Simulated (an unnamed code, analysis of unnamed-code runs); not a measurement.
# Charge state −1 of C_N in AlN (P6_3mc), part 2 of 2

Aim: the structure, spin and electronic states of C_N in AlN (P6_3mc) with charge −1. The model is a cell of 96 host atoms with 1 N taken out and 1 C put in.

unnamed code; plane-wave PAW DFT, PBEsol; relaxation and single points of a defect supercell at fixed charge in a uniform background.

So far: The structure; Relaxing the atoms, PBEsol.

### Step 3. Levels and charges at this geometry

Level of this step: plane-wave PAW DFT, PBEsol; single point of a charged defect supercell on the structure relaxed with PBEsol (unnamed code).

This run also reports how far each state near the gap is spread.

Input file qm1.point/input.yaml:

```yaml
crystal:
  checkpoint: "../qm1.relax_smeared.run"
  host: checkpoint
total_charge: -1
basis:
  ecutwfc: 420
  xc_grid: 2
hamiltonian:
  xc: pbesol
kpoints:
  mp_grid: { grid: [1, 1, 1] }
scf:
  occupations: { method: fermi_dirac, width: 0.01 }
  max_iter: 80
output:
  forces: true
  eigenvalues: true
  charged_corrections:
    epsilon: [4.5, 4.5, 4.73]
    static_epsilon: [8.21, 8.21, 9.77]
    defect_position: [0.5, 0.666667, 0.4395]
  eigenstates: { localisation: true }
  populations: true
  band_densities: [{ bands: [v1, v1] }, { bands: [c1, c1] }]
  write_density: true
  write_potential: true
  volumetric_format: npy
  elf: true
checkpoint:
  read: "../qm1.relax_smeared.run"
  write: "../qm1.point.run"
  compress: false
  write_wavefunctions: false
  write_every: 100000
```

The run is started by

```sh
dft run input.yaml --threads 4 --pin off --max-ram 7536MiB --backend cpu --events-out ev --progress --plain --runs-dir out
```

Numbers of over 12 decimals in the logs are rounded to 6 here.

What it wrote:

```text
[...]
Warning: the atoms were moved onto the symmetric positions of the space group found under crystal.symmetry.tolerance 1.0e-5 (fractional; [...]
Warning: checkpoint.read: the run can stay near the saved state's solution: 68 site(s) moved relative to the saved geometry (max |Δs| = 3.599e-6 fractional); [...]
crystal.checkpoint: the structure is that of <dir>, a `relax` run, at its step 5: its result, under pbesol at a charge of -1 e; 96 atoms read, 0 with a starting moment; crystal.structure_sha256 for this input is
[...]
Crystal: 96 atoms, lattice volume = 1004.303 Å³
Basis set: ecut = 420 eV, 19593 PW (Γ), exchange–correlation on 150×150×144 points (8 copies of the dense FFT grid, shifted against one another)
Bands: 288, of which v1, the nominal top of the filled ones, is band 192 counted from 1 (191 counted from 0)
Symmetry: 6 space group operations
[...]
k-points: 1
[...]
iter 1 solved again at ethr=6.06e-8 eV; its pass at ethr=3.10e-3 eV (dr2=2.33e-4 eV) is discarded
[...]
SCF iter   3: F=-43340.919617 eV  HF=-43340.919617 eV  |F-HF|=5.11e-9  |Δ(HF+E_count)|=   6.74e-9  Δρ=1.59e-6  dr2=1.64e-8  ethr=1.35e-11  ⟨swp⟩=4.0  Hψ=1257  notcnv=0
SCF 1 converged in 3 iterations: F = -43340.919617 eV  dr2 = 1.64e-8
[...]
SCF converged after 3 iterations
Free energy (F): -43340.919617 eV
[...]
Internal energy: -43340.919617 eV  (E = F + TS)
E sigma→0 (E₀):  -43340.919617 eV
Fermi energy:    9.464265 eV
[...]
--- Forces (eV/Å), atoms counted from 1 ---
  atom   1  Al     0.00000000     0.00003870     0.00011775
  atom   2  Al    -0.00000000     0.00000000     0.00000472
  [... 27 atoms left out ...]
  atom  30  Al     0.00000000    -0.00082317    -0.00033269
  [... 2 atoms left out ...]
  atom  33  N      0.00000000     0.00023670     0.00037750
  [... 39 atoms left out ...]
  atom  73  Al     0.00000000    -0.00000000    -0.00087487
  [... 2 atoms left out ...]
  atom  76  Al    -0.00071288     0.00041158    -0.00033269
  atom  77  Al     0.00071288     0.00041158    -0.00033269
  [... 1 atom left out ...]
  atom  79  N      0.00020499    -0.00011835     0.00037750
  atom  80  N     -0.00020499    -0.00011835     0.00037750
  [... 1 atom left out ...]
  atom  82  C      0.00000000     0.00000000     0.00047885
  [... 2 atoms left out ...]
  atom  85  Al     0.00000000    -0.00000000    -0.00145827
  [... 6 atoms left out ...]
  atom  92  N     -0.00020191    -0.00011657     0.00024487
  [... 4 atoms left out ...]
  max |Σ_I F_I| component: 3.04e-5 eV/Å
[...]
F Makov-Payne    = n/a  (the rows are of the electrons' constant alone; dft place-levels tells what screens the charge)
[...]
--- Band table (eV) ---
[...]
--- Löwdin populations: 96 sites ---
  site symbol       q [e]
     0     Al      1.9305
     1     Al      1.9290
  [... 27 atoms left out ...]
    29     Al      1.9882
  [... 2 atoms left out ...]
    32      N      6.0133
  [... 39 atoms left out ...]
    72     Al      1.9914
  [... 2 atoms left out ...]
    75     Al      1.9882
    76     Al      1.9882
  [... 1 atom left out ...]
    78      N      6.0133
    79      N      6.0133
  [... 1 atom left out ...]
    81      C      5.2533
  [... 2 atoms left out ...]
    84     Al      1.9239
  [... 6 atoms left out ...]
    91      N      6.0185
  [... 4 atoms left out ...]
  spilling = 0.008181 (of n_electrons = 384.000000)
--- Band densities, each state counted as filled ---
  window                                       electrons  max residual (eV)  cut levels
  bands: [v1, v1]                               2.000000             3.2e-9           0
  bands: [c1, c1]                               2.000000             1.2e-5           0
```

Run time: 11 s. Hardware: 4 threads of Arm Neoverse V2, shared host; peak memory 1.1 GiB.

Reading the cycles: dr2 is the Hartree energy of the density residual (eV), the measure of convergence; HF is the Harris–Foulkes estimate of the energy, which meets the free energy F at convergence.

States next to the filling edge at the first k-point, on the run's own zero (eigenstates.tsv). The participation number counts the atoms that a state is spread over, of 96; bands count from 0.

```csv
spin,band,energy (eV),occupation,participation,largest share on,share
both,186,6.725,2.00,55.0,N79,0.03
both,187,6.725,2.00,55.0,N33,0.03
both,188,6.923,2.00,55.3,C82,0.03
both,189,7.667,2.00,4.7,C82,0.43
both,190,7.667,2.00,4.7,C82,0.43
both,191,7.749,2.00,5.3,C82,0.41
both,192,11.180,0.00,93.7,N23,0.01
both,193,11.911,0.00,89.8,Al13,0.01
both,194,11.911,0.00,89.8,Al66,0.01
both,195,12.185,0.00,82.5,Al14,0.02
both,196,12.185,0.00,82.5,Al14,0.02
```

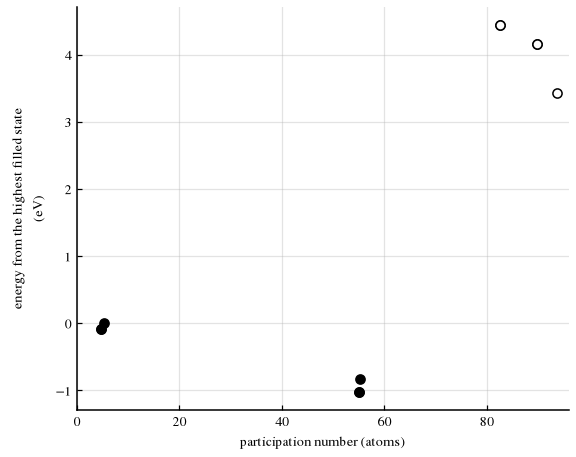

States next to the filling edge at the first k-point: energy against spread. Filled marks are occupied, open marks empty.

Under PBEsol at the zone centre alone, the highest filled state is spread over 5 of 96 atoms, and the lowest empty one, 3.43 eV above it, is spread over 94 of 96 atoms.

Valence electrons by atom (Löwdin), nearest atoms first, with the excess over far atoms of the same element, which can also hold differences between inequivalent host sites (the log counts sites from 0):

| atom | distance from the centre (Å) | electrons | excess |
| --- | --- | --- | --- |
| C82 | 0.03 | 5.253 | - |
| Al73 | 1.89 | 1.991 | 0.061 |
| Al77 | 1.90 | 1.988 | 0.058 |
| Al30 | 1.90 | 1.988 | 0.058 |
| Al76 | 1.90 | 1.988 | 0.058 |
| Al85 | 3.00 | 1.924 | -0.006 |
| N80 | 3.11 | 6.013 | -0.003 |
| N33 | 3.11 | 6.013 | -0.003 |

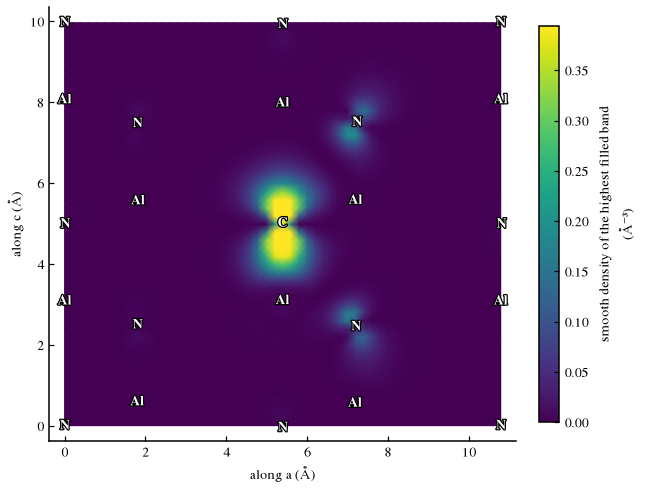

Smooth density of the highest filled band in the ac plane at fractional y = 0.667, through the centre, with atoms of Al and N and C within 0.45 Å of it.

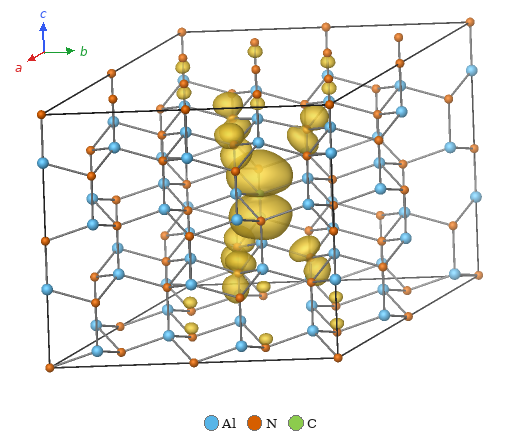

Surface of smooth density of the highest filled band = 0.019 Å⁻³, which holds about 70 % of the integral of its size.

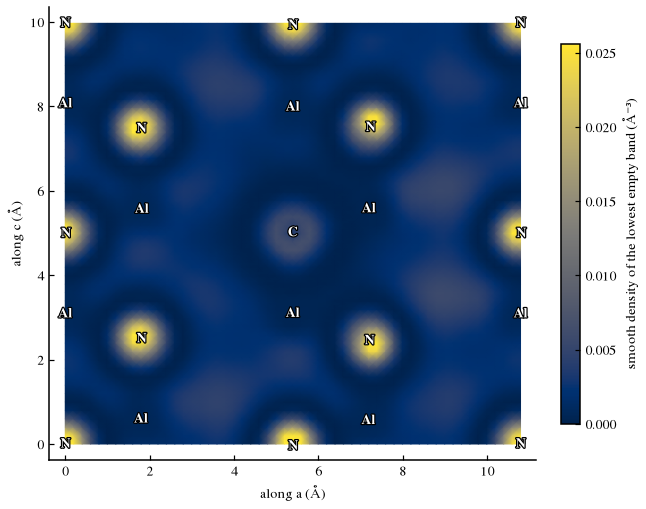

Smooth density of the lowest empty band in the ac plane at fractional y = 0.667, through the centre, with atoms of Al and N and C within 0.45 Å of it.

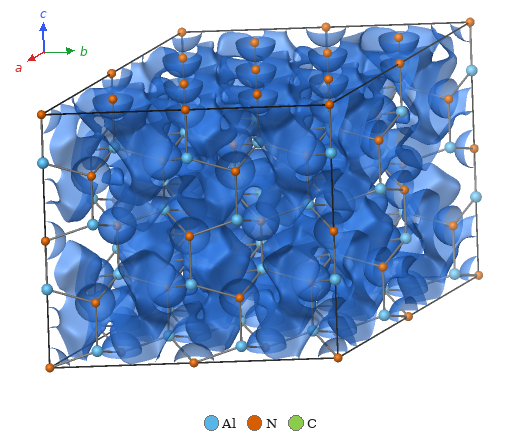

Surface of smooth density of the lowest empty band = 0.002 Å⁻³, which holds about 70 % of the integral of its size.

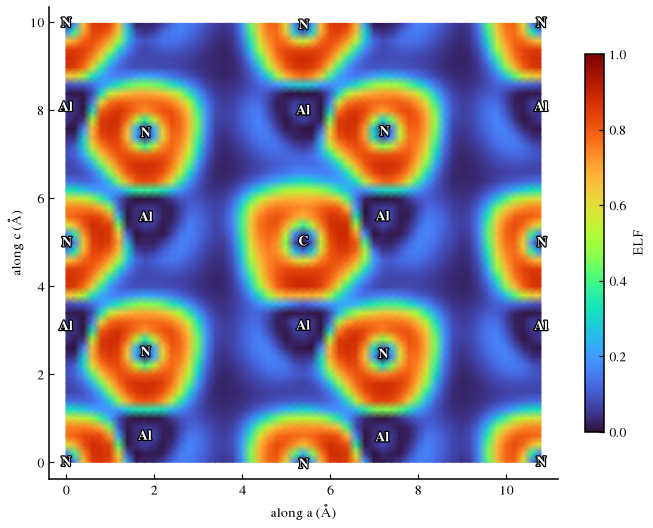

ELF in the ac plane at fractional y = 0.667, through the centre, with atoms of Al and N and C within 0.45 Å of it. It is the smooth field of the valence electrons, not physical close to the nuclei.

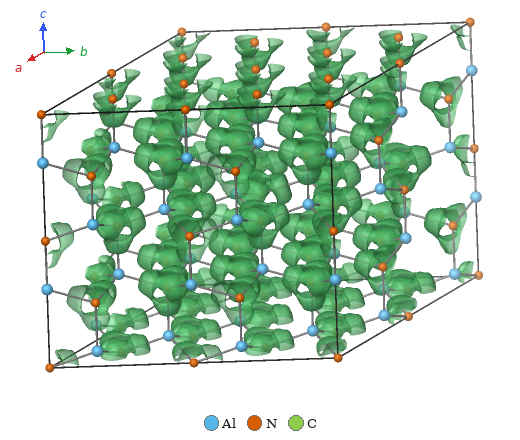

Surface of ELF = 0.81.

From the caveats of place-levels on the PBEsol run of this state at the zone centre alone, each cut to its opening words:

- charge −1: it parts from the run at its places by a charge that spreads by about 2.6 Å along one vector (1.7 Å or more is wide), by its potential at epsilon [4.5, 4.5, [...]
- charge −1: its only k-point is the zone centre, where a defect's energies can be off by tenths of an eV or more

### Step 4. What came out

| Property | Result |
| --- | --- |
| charge | −1 |
| total moment | none, the run has no spin polarisation |
| energy gained in the first finished relaxation of this state as set up | 2.87 eV, from the randomly displaced start |
| largest displacement from the ideal sites | 0.08 Å |
| neighbours of C82 | Al 1.89, Al 1.89, Al 1.89, Al 1.92, Al 2.97, N 3.09, N 3.09, N 3.09, N 3.14, N 3.14, N 3.14, N 3.15, N 3.15, N 3.15 Å |
| move of C82 off its site | 0.03 Å |
| highest filled state at the first k-point | spread over 5 of 96 atoms |
| lowest empty state at the first k-point | 3.43 eV above it, spread over 94 of 96 atoms |

In words: At charge −1 the cell relaxes by 2.87 eV from its start (a figure that depends in part on that start) in its first finished relaxation; after the last one (PBEsol) atoms stand up to 0.08 Å from the ideal sites; at the first k-point the highest filled state is spread over 5 of 96 atoms and the lowest empty one lies 3.43 eV above it. place-levels (PBEsol) holds charge −1 at 0 μB, and puts (0/−1) at 0.92 eV above the valence top, with a gap of 4.09 eV. The energy fell by 2.870 eV from the randomly displaced start; against the sites as typed, Al85 ends farthest off, by 0.08 Å, once the mean shift is taken out. Against a neutral run at the same places, place-levels reads the difference in charge as wide (2.60 Å where it is widest against the cell, wide from 1.73 Å); the carrier so read can be that of either run. What this leaves open: sampling at the zone centre alone can move energies of charged and open-shell states by tenths of an eV or more in cells of this size; PBEsol makes the gap too small and tends to spread out bound carriers.

[Logs are printed without paths, hosts, clocks, repeated set-up lines and the standing remarks that a program may print on its own settings, such as how far it seeks lower states.]

[Hosts, paths, dates, database ids (printed as entryN), source tags and the programs' standing remarks are cut or masked in the printed files.]

[A defect's name tells the site on which it was built; relaxed atoms can leave that site.]

[For some hosts the program warned that the k-mesh of the response run may be too coarse for force constants and the static dielectric constant; such warnings are not shown here.]
